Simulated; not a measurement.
## Screening in Ga2O3 (R-3c)

How strongly does Ga2O3 (R-3c) screen? Routes: perturbation theory, a sum over states and the RPA step of G0W0.

Main program and level: unnamed code; linear response on PBE, plane waves, PAW.

**Experimental background.**

- ε∞ 3.76: E parallel to c (extraordinary); ellipsometry dielectric function extrapolated to zero energy; 300 K; film (51.8 nm PAMBE film, fully lattice-relaxed) on m-plane Al2O3 (“Anisotropic dielectric functions, band-to-band transitions, and critical points in alpha-Ga2O3”, 2021, arxiv:2101.06595).

- ε∞ 3.86: E perpendicular to c (ordinary); ellipsometry dielectric function extrapolated to zero energy; 300 K; film (51.8 nm PAMBE film, fully lattice-relaxed) on m-plane Al2O3 (“Anisotropic dielectric functions, band-to-band transitions, and critical points in alpha-Ga2O3”, 2021, arxiv:2101.06595).

## 1. Set-up

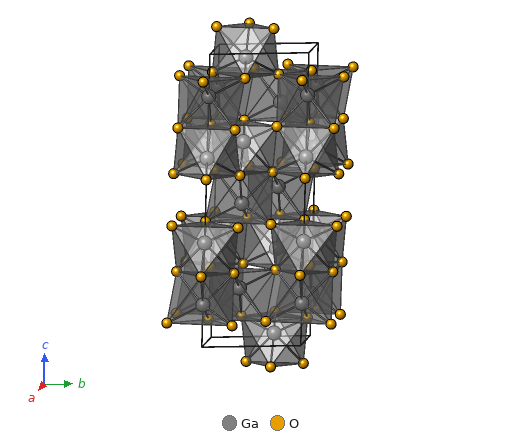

The starting structure, seen slightly off an axis (gallium grey, oxygen orange). This picture shows the conventional cell, with its axes. Some periodic images of atoms are drawn too.

As a file:

```cif
data_structure
_symmetry_space_group_name_H-M 'R-3c:H'
_symmetry_Int_Tables_number 167
_cell_length_a 4.9974
_cell_length_b 4.9974
_cell_length_c 13.4506
_cell_angle_alpha 90.000
_cell_angle_beta 90.000
_cell_angle_gamma 120.000
_cell_volume 290.91
loop_
_atom_site_label
_atom_site_type_symbol
_atom_site_symmetry_multiplicity
_atom_site_Wyckoff_symbol
_atom_site_fract_x
_atom_site_fract_y
_atom_site_fract_z
_atom_site_occupancy
Ga1 Ga 12 c 0.66667 0.33333 0.18892 1
O1 O 18 e 0.66667 0.03017 0.08333 1
```

The cell and positions are those that the Materials Project relaxed with its own functionals (PBE, PBE+U or r2SCAN), kept fixed. This is not the form that Ga2O3 usually takes at ambient conditions. The default PAW set here is soft_2. Its files were made with PBE.

## 2. Response to a homogeneous field

ε∞ sets how strongly the crystal screens. Perturbation theory gives it with local fields and without a sum over empty bands.

This step: dielectric response by perturbation theory, PBE, plane waves, PAW.

Contents of input.yaml:

```yaml
crystal:
  lattice:
    - [2.4986991939, 1.4426246522, 4.4835497685]
    - [-2.4986991939, 1.4426246522, 4.4835497685]
    - [0.0, -2.8852493044, 4.4835497685]
  atoms:
    - { symbol: Ga, position: [0.85558558, 0.85558558, 0.85558558] }
    - { symbol: Ga, position: [0.64441442, 0.64441442, 0.64441442] }
    - { symbol: Ga, position: [0.14441442, 0.14441442, 0.14441442] }
    - { symbol: Ga, position: [0.35558558, 0.35558558, 0.35558558] }
    - { symbol: O, position: [0.75, 0.44683282, 0.05316718] }
    - { symbol: O, position: [0.44683282, 0.05316718, 0.75] }
    - { symbol: O, position: [0.05316718, 0.75, 0.44683282] }
    - { symbol: O, position: [0.25, 0.55316718, 0.94683282] }
    - { symbol: O, position: [0.94683282, 0.25, 0.55316718] }
    - { symbol: O, position: [0.55316718, 0.94683282, 0.25] }
kpoints:
  mp_grid: { grid: [6, 6, 6] }
hamiltonian:
  xc: pbe
scf:
  occupations: { method: fixed }
dielectric: {}
```

Run with:

```
> dft run input.yaml --threads 3 --pin off --max-ram 92160MiB --backend cuda --events-out ev --progress --plain --runs-dir out --devices 1 --max-vram 13GiB  # rebuilt from the run's record
```

Numbers of over 12 decimals in the logs are rounded to 6 here.

The log of the run:

```text
GPUs: using 1 of 1 available (devices: 1).
Engine: dft, x86_64-unknown-linux-gnu
Pseudopotentials: kind: paw
Pseudopotential: Ga, paw, valence charge 13, recommended cutoff 420 eV (normal), Ga.paw
Pseudopotential: O, paw, valence charge 6, recommended cutoff 420 eV (normal), O.paw
Functional definition: PBE
  parameter kappa = 0.804
  parameter beta = 0.066725
  exchange = pbe_x(kappa = kappa, mu = beta*pi^2/3)
  correlation = pbe_c(beta = beta)
device memory: the entry about to start is reckoned to put 2.5 GiB on a device that reports 57.4 GiB free (of which the cap on the GPU budget leaves the run 13.0 GiB)
GPU FFT provider: cuFFT
GPU libraries: cuBLAS 13.8.2, cuFFT 12.4.0, cuSOLVER 12.3.4
Crystal: 10 atoms, lattice volume = 96.971 Å³
Basis set: ecut = 420 eV, 1899 PW (Γ), exchange–correlation on 72×72×72 points (8 copies of the dense FFT grid, shifted against one another)
Bands: 54, of which v1, the nominal top of the filled ones, is band 44 counted from 1 (43 counted from 0)
Symmetry: 12 space group operations
k-points: 68 of 216 (irreducible under 2 space group operations, time reversal used)
Non-local potential: Ga, projectors of the file, l = 0: 2, l = 1: 2, l = 2: 3, l = 3: 1
Non-local potential: O, projectors of the file, l = 0: 2, l = 1: 2, l = 2: 1
PAW form: soft (Blöchl's): semilocal exchange-correlation on the pseudo side does not see the compensation charge
PAW one-centre angular grid: Ga, 590 points (default); XC on 64 Gauss nodes
PAW one-centre angular grid: O, 110 points (default); XC on 64 Gauss nodes
Initial density: superposition of atomic densities (neutral atoms: chi_scale 0, normalization atom), corrected by the library's trained network
Initial wavefunctions: pseudopotential atomic-orbital guess
GPU buffer pool allocated for 46656 grid points (all kernels)
GPU transforms: local potential and band sums: pruned to the plane-wave sphere, on 36×36×36
Functional: x = pbe(κ = 0.804, μ = 0.219515), c = pbe(β = 0.066725)
SCF iter   1: F=—  HF=-18539.725296 eV  |F-HF|=—  |Δ(HF+E_count)|=         —  Δρ=1.03e-3  dr2=2.31e-4  ethr=1.77e-3  ⟨swp⟩=4.9  Hψ=11542  notcnv=0  defer=535
preconditioner: auto → Resta (q_TF=auto, 2.685 Å⁻¹)  ε∞=4.8  [insulator: Δε(μ)=2.783 eV  Ē_g=18.158 eV  n_scr=26 (ndim 8)  ℏωp=35.4 eV  f_vac=0.015  ε∞_Penn≈4.8]
SCF iter   2: F=—  HF=-18539.725820 eV  |F-HF|=—  |Δ(HF+E_count)|=   5.25e-4  Δρ=5.69e-4  dr2=6.68e-5  ethr=2.62e-7  ⟨swp⟩=2.7  Hψ=8287  notcnv=0  defer=544
SCF iter   3: F=—  HF=-18539.726173 eV  |F-HF|=—  |Δ(HF+E_count)|=   3.53e-4  Δρ=2.66e-4  dr2=1.95e-5  ethr=7.59e-8  ⟨swp⟩=2.0  Hψ=5771  notcnv=0  defer=440
SCF iter   4: F=—  HF=-18539.726261 eV  |F-HF|=—  |Δ(HF+E_count)|=   8.76e-5  Δρ=3.70e-5  dr2=1.11e-6  ethr=2.21e-8  ⟨swp⟩=2.0  Hψ=6357  notcnv=0  defer=388
SCF iter   5: F=—  HF=-18539.726621 eV  |F-HF|=—  |Δ(HF+E_count)|=   3.60e-4  Δρ=1.42e-5  dr2=2.03e-7  ethr=1.26e-9  ⟨swp⟩=2.0  Hψ=6279  notcnv=0  defer=312
SCF iter   6: F=—  HF=-18539.726621 eV  |F-HF|=—  |Δ(HF+E_count)|=   2.89e-7  Δρ=7.19e-6  dr2=3.03e-8  ethr=2.31e-10  ⟨swp⟩=2.0  Hψ=6357  notcnv=0  defer=312
SCF iter   7: F=—  HF=-18539.726621 eV  |F-HF|=—  |Δ(HF+E_count)|=   4.22e-9  Δρ=1.56e-6  dr2=2.33e-9  ethr=3.44e-11  ⟨swp⟩=2.0  Hψ=6227  notcnv=0  defer=312
SCF iter   8: F=—  HF=-18539.726621 eV  |F-HF|=—  |Δ(HF+E_count)|=   1.56e-9  Δρ=3.34e-7  dr2=1.14e-10  ethr=2.64e-12  ⟨swp⟩=2.2  Hψ=6051  notcnv=0  defer=312
SCF iter   9: F=-18539.726621 eV  HF=-18539.726621 eV  |F-HF|=3.64e-12  |Δ(HF+E_count)|=  1.46e-11  Δρ=6.46e-8  dr2=2.86e-12  ethr=1.00e-12  ⟨swp⟩=9.9  Hψ=13582  notcnv=0
SCF 1 converged in 9 iterations: F = -18539.726621 eV  dr2 = 2.86e-12
  greatest PAW one-centre occupation: 0.998 electrons in one spin orbital (limit 2), on the Ga atom at site 2 (counted from 0), in its partial waves of l = 2
the response reads at least the filled bands of the reference SCF and the lowest empty band at each k-point, and that SCF's band table does not vouch for those bands. The notice of the band table in this run's record says why
device memory: the entry about to start is reckoned to put 0.7 GiB on a device that reports 56.6 GiB free (of which the cap on the GPU budget leaves the run 12.9 GiB)
NSCF: frozen V_eff on 1 k-points
device memory: the entry about to start is reckoned to put 0.7 GiB on a device that reports 56.5 GiB free (of which the cap on the GPU budget leaves the run 12.9 GiB)
NSCF: frozen V_eff on 1 k-points
device memory: the entry about to start is reckoned to put 0.7 GiB on a device that reports 54.3 GiB free (of which the cap on the GPU budget leaves the run 12.9 GiB)
NSCF: frozen V_eff on 1 k-points
device memory: the entry about to start is reckoned to put 0.7 GiB on a device that reports 54.0 GiB free (of which the cap on the GPU budget leaves the run 12.9 GiB)
NSCF: frozen V_eff on 1 k-points
device memory: the entry about to start is reckoned to put 0.7 GiB on a device that reports 54.0 GiB free (of which the cap on the GPU budget leaves the run 12.9 GiB)
NSCF: frozen V_eff on 1 k-points
device memory: the entry about to start is reckoned to put 0.1 GiB (of the 0.2 GiB reckoned in all, the device holds 0.1 GiB already) on a device that reports 54.0 GiB free (of which the cap on the GPU budget leaves the run 12.9 GiB)
device memory: the entry about to start is reckoned to put 2.2 GiB (of the 2.4 GiB reckoned in all, the device holds 0.1 GiB already) on a device that reports 53.9 GiB free (of which the cap on the GPU budget leaves the run 12.9 GiB)
DFPT response loops at Γ: preconditioner auto → Resta (q_TF=auto, 2.685 Å⁻¹)  ε∞=4.6 (no band partly filled); β = 1.00, the filter's whole step (`scf.mixing.beta` (0.50) is not read by the response loops at its default; to damp them type it under 1.00, their step now; it binds the ground state too); Broyden in place of MSR1
── the response to a field inside a basis, on 6×6×6 k-points: an SCF that follows is theirs, and a resumed run solves both again ──
device memory: the entry about to start is reckoned to put 0.4 GiB on a device that reports 52.6 GiB free (of which the cap on the GPU budget leaves the run 12.9 GiB)
GPU FFT provider: cuFFT
GPU libraries: cuBLAS 13.8.2, cuFFT 12.4.0, cuSOLVER 12.3.4
Bands: 45, of which v1, the nominal top of the filled ones, is band 44 counted from 1 (43 counted from 0)
k-points: 28 of 216
Initial density: handed on by an earlier stage of this run
Initial wavefunctions: pseudopotential atomic-orbital guess (no wavefunctions were taken with the density)
GPU buffer pool allocated for 46656 grid points (all kernels)
GPU transforms: band sums: pruned to the plane-wave sphere, on 36×36×36
Eigensolver: Dense (28 Hₖ)
SCF iter   1: F=—  HF=-18539.369294 eV  |F-HF|=—  |Δ(HF+E_count)|=         —  Δρ=7.52e-4  dr2=1.52e-4  ethr=1.00e-1
preconditioner: auto → Resta (q_TF=auto, 2.685 Å⁻¹)  ε∞=6.7  [insulator: Δε(μ)=3.026 eV  Ē_g=14.753 eV  n_scr=26 (ndim 8)  ℏωp=35.4 eV  f_vac=0.016  ε∞_Penn≈6.7]
SCF iter   2: F=—  HF=-18539.369407 eV  |F-HF|=—  |Δ(HF+E_count)|=   1.13e-4  Δρ=4.28e-4  dr2=5.32e-5  ethr=1.73e-7
SCF iter   3: F=—  HF=-18539.369457 eV  |F-HF|=—  |Δ(HF+E_count)|=   5.09e-5  Δρ=5.70e-5  dr2=2.81e-6  ethr=6.04e-8
SCF iter   4: F=—  HF=-18539.369456 eV  |F-HF|=—  |Δ(HF+E_count)|=   1.05e-6  Δρ=2.58e-5  dr2=4.35e-7  ethr=3.19e-9
SCF iter   5: F=-18539.369457 eV  HF=-18539.369457 eV  |F-HF|=1.56e-8  |Δ(HF+E_count)|=   6.52e-7  Δρ=5.25e-6  dr2=3.16e-8  ethr=4.95e-10
SCF 1 converged in 5 iterations: F = -18539.369457 eV  dr2 = 3.16e-8
  greatest PAW one-centre occupation: 0.998 electrons in one spin orbital (limit 2), on the Ga atom at site 3 (counted from 0), in its partial waves of l = 2
device memory: the entry about to start is reckoned to put 0.1 GiB (of the 0.2 GiB reckoned in all, the device holds 0.1 GiB already) on a device that reports 51.5 GiB free (of which the cap on the GPU budget leaves the run 12.8 GiB)
device memory: the entry about to start is reckoned to put 2.2 GiB on a device that reports 49.9 GiB free (of which the cap on the GPU budget leaves the run 12.8 GiB)
DFPT response loops at Γ: preconditioner auto → Resta (q_TF=auto, 2.685 Å⁻¹)  ε∞=4.5 (no band partly filled); β = 1.00, the filter's whole step (`scf.mixing.beta` (0.50) is not read by the response loops at its default; to damp them type it under 1.00, their step now; it binds the ground state too); Broyden in place of MSR1
SCF converged after 9 iterations
Free energy (F): -18539.726621 eV
Harris-Foulkes:  -18539.726621 eV  (|F-HF|=3.64e-12)
Internal energy: -18539.726621 eV  (E = F + TS)
E sigma→0 (E₀):  -18539.726621 eV
Fermi energy:    9.148819 eV
--- Per-component energies (eV) ---
  E_band       = 7.459819
  E_kinetic    = 1524.241066
  E_local      = -8530.720676  (includes V_loc(G=0)·N_el)
  E_nonlocal   = 2024.128824
  E_hartree    = 3856.537244
  E_xc         = -713.432915
  E_vxc        = -791.912120  (∫ρ·V_xc dr)
  E_paw        = -8946.885688  (= ΣΔE_a)
  E_vpaw       = -1931.366478  (= ΣTr[D̂ρ^β])
  E_aug_tail   = 0.014648  (compensation charges beyond the density's cutoff)
  E_ewald      = -7753.609124
  E_smearing   = -0.000000  (= −TS)
  E_closure    = -0.000000  (closes the sum)
  Σ components = -18539.726621   (vs F -18539.726621, Δ=0.00e0)
--- Band table (eV; the first three rows and the last of 68) ---
  k-point 0: bands = [... 40 lower, 8.8342, 8.8342, 8.8970, 8.8970, 11.9366, 15.8181, 15.9705, 18.0314, ... 6 higher]
  k-point 1: bands = [... 40 lower, 8.6240, 8.7074, 8.9631, 9.0735, 12.7820, 15.7200, 16.3197, 17.6708, ... 6 higher]
  k-point 2: bands = [... 40 lower, 8.4266, 8.5067, 8.9551, 9.0905, 14.2613, 15.6010, 16.2641, 16.8800, ... 6 higher]
  k-point 67: bands = [... 40 lower, 8.8496, 8.8496, 8.8496, 8.8496, 14.9934, 14.9934, 17.0053, 17.0053, ... 6 higher]
--- Dielectric response (ions clamped): 3 representative field directions + reference, inside a basis on a mesh of 216 k-points (Σ response iterations 15) ---
  ε∞ (high-frequency dielectric tensor):
        4.409808     0.000000     0.000000
        0.000000     4.409808    -0.000000
        0.000000    -0.000000     4.282677
  Born effective charges Z* (e; rows j = field, columns β = displacement):
    site 0:
         3.31673    0.05260    0.00000
        -0.05260    3.31673   -0.00000
        -0.00000   -0.00000    3.25478
    site 1:
         3.31673   -0.05260    0.00000
         0.05260    3.31673   -0.00000
         0.00000   -0.00000    3.25478
    site 2:
         3.31673    0.05260    0.00000
        -0.05260    3.31673   -0.00000
        -0.00000   -0.00000    3.25478
    site 3:
         3.31673   -0.05260    0.00000
         0.05260    3.31673   -0.00000
         0.00000   -0.00000    3.25478
    site 4:
        -2.15620    0.09519   -0.33485
         0.09519   -2.26611   -0.19333
        -0.47130   -0.27211   -2.16985
    site 5:
        -2.32107   -0.00000    0.00000
         0.00000   -2.10124    0.38665
         0.00000    0.54421   -2.16985
    site 6:
        -2.15620   -0.09519    0.33485
        -0.09519   -2.26611   -0.19333
         0.47130   -0.27211   -2.16985
    site 7:
        -2.15620    0.09519   -0.33485
         0.09519   -2.26611   -0.19333
        -0.47130   -0.27211   -2.16985
    site 8:
        -2.15620   -0.09519    0.33485
        -0.09519   -2.26611   -0.19333
         0.47130   -0.27211   -2.16985
    site 9:
        -2.32107   -0.00000    0.00000
         0.00000   -2.10124    0.38665
         0.00000    0.54421   -2.16985
  Z* charge neutrality: 1.569e-2 e pre-enforcement
  solved inside a basis spanned on kpoints, on 6×6×6 k-points, its susceptibility summed on 10×10×10: ε∞ is read to err by 2.1e-2, Z* by 1.9e-2 e (field_mesh: kpoints solves on kpoints); Z* is corrected for what the basis lacks
```

Wall time 65 s (1 × NVIDIA H100 80GB HBM3 (shared by 6 runs) with 3 threads of AMD EPYC 7R13 (Zen 3), shared host); peak memory 2.3 GiB.

Numbers from this step:

```
stated error of ε∞ : 0.021
```

One over ε∞ averages 0.23, near the quarter of exact exchange in PBE0.

High-frequency dielectric tensor:

```
4.41 0.00 0.00
0.00 4.41 0.00
0.00 0.00 4.28
```

Born effective charge (e), principal values of the symmetric part by kind of site:

| atom | atoms with these values | low | middle | high | mean |
| --- | --- | --- | --- | --- | --- |
| Ga1 | 4 | 3.25 | 3.32 | 3.32 | 3.30 |
| O5 | 6 | -2.60 | -2.32 | -1.67 | -2.20 |

In full for O5:

```
-2.16  0.10 -0.33
 0.10 -2.27 -0.19
-0.47 -0.27 -2.17
```

## 3. Independent-particle spectrum

The independent-particle spectrum shows where the oscillator strength lies, before excitons and local fields.

This step: independent-particle optics on PBE, plane waves, PAW.

Changes to input.yaml since step 2:

```diff
@@ -22,2 +22,4 @@
   occupations: { method: fixed }
-dielectric: {}
+  n_extra_bands: 66
+output:
+  optics: { e_range: [0, 25], de: 0.1, sigma: 0.2 }
```

The log of the run:

```text
[...]
GPUs: using 1 of 1 available (devices: 1).
[...]
GPU FFT provider: cuFFT
GPU libraries: cuBLAS 13.8.2, cuFFT 12.4.0, cuSOLVER 12.3.4
Crystal: 10 atoms, lattice volume = 96.971 Å³
Basis set: ecut = 420 eV, 1899 PW (Γ)
Bands: 110, of which v1, the nominal top of the filled ones, is band 44 counted from 1 (43 counted from 0)
Symmetry: 12 space group operations
[...]
k-points: 32 of 216
[...]
GPU buffer pool allocated for 46656 grid points (all kernels)
[...]
SCF iter   1: F=—  HF=-18539.724810 eV  |F-HF|=—  |Δ(HF+E_count)|=         —  Δρ=1.04e-3  dr2=2.58e-4  ethr=1.77e-3  ⟨swp⟩=4.8  Hψ=11833  notcnv=0  defer=2036
[...]
SCF iter   9: F=-18539.726730 eV  HF=-18539.726730 eV  |F-HF|=0.00e0  |Δ(HF+E_count)|=    0.00e0  Δρ=4.78e-8  dr2=1.70e-12  ethr=1.00e-12  ⟨swp⟩=11.7  Hψ=23619  notcnv=0
SCF 1 converged in 9 iterations: F = -18539.726730 eV  dr2 = 1.70e-12
[...]
Optics k sum: 0 of 32 k-points
Optics k sum: 2 of 32 k-points
[...]
Optics k sum: 32 of 32 k-points
[...]
SCF converged after 9 iterations
Free energy (F): -18539.726730 eV
[...]
Internal energy: -18539.726730 eV  (E = F + TS)
E sigma→0 (E₀):  -18539.726730 eV
Fermi energy:    9.148823 eV
[...]
--- Band table (eV; the first three rows and the last of 32) ---
  k-point 0: bands = [... 40 lower, 8.8342, 8.8342, 8.8970, 8.8970, 11.9366, 15.8182, 15.9705, 18.0314, ... 62 higher]
  k-point 1: bands = [... 40 lower, 8.6240, 8.7074, 8.9631, 9.0735, 12.7820, 15.7200, 16.3197, 17.6708, ... 62 higher]
  k-point 2: bands = [... 40 lower, 8.4266, 8.5067, 8.9551, 9.0905, 14.2613, 15.6010, 16.2641, 16.8800, ... 62 higher]
  k-point 31: bands = [... 40 lower, 8.8496, 8.8496, 8.8496, 8.8496, 14.9934, 14.9934, 17.0053, 17.0053, ... 62 higher]
```

It took 51 s on 1 × NVIDIA H100 80GB HBM3 (shared by 6 runs) with 3 threads; peak memory 2 GiB; 69 s of CPU time.

Numbers from this step:

```yaml
eps_infinity_without_local_fields_xx_yy_zz: 4.465, 4.465, 4.334
electrons_in_the_f_sum_xx_yy_zz: 41.20, 41.20, 41.19
bands_in_the_explicit_sum_the_static_value_is_completed_to_all_bands: 110
```

The sum gives ε∞ = 4.46 and 4.33 without local fields.

The ε₂ has structure finer than the step of the table below, so its rows give means over 2 eV, whole bins alone (the curve runs from 0 to 25 eV). Peaks (eV: height): xx=yy 7.2: 5.06, 9.2: 6.28, 12.9: 3.89; zz 7.1: 5.88, 11.1: 5.33, 13.8: 4.06.

Independent particles, no local fields, Gaussian width 0.2 eV. Table of ε₂ by photon energy; means over each step:

| photon energy (eV) | xx=yy | zz |
| --- | --- | --- |
| 2 | 0.00588 | 0.00421 |
| 4 | 0.880 | 0.989 |
| 6 | 2.10 | 2.20 |
| 8 | 4.60 | 3.63 |
| 10 | 4.89 | 3.96 |
| 12 | 3.43 | 3.76 |
| 14 | 3.12 | 3.44 |
| 16 | 2.61 | 2.75 |
| 18 | 1.97 | 1.98 |
| 20 | 1.05 | 1.12 |
| 22 | 0.694 | 0.770 |
| 24 | 0.658 | 0.653 |

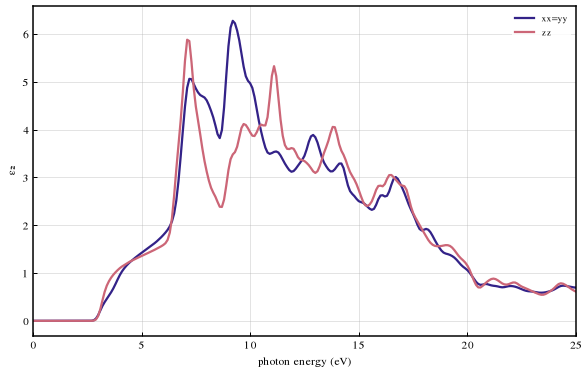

ε₂ against photon energy.

(Part 1 of 2 ends here.)

[Paths, hosts, dates, memory and timing lines, banners, echoed tables and standing remarks are left out of the program output.]

[Logs are printed without paths, hosts, clocks, repeated set-up lines and the standing remarks that a program may print on its own settings, such as how far it seeks lower states.]

[Runs of the session that timed out or met a known fault of the program may be left out.]

[Cells called generated may have been cut or substituted from an entry of the Crystallography Open Database or the Materials Project.]

[Hosts, paths, dates, database ids (printed as entryN), source tags and the programs' standing remarks are cut or masked in the printed files.]
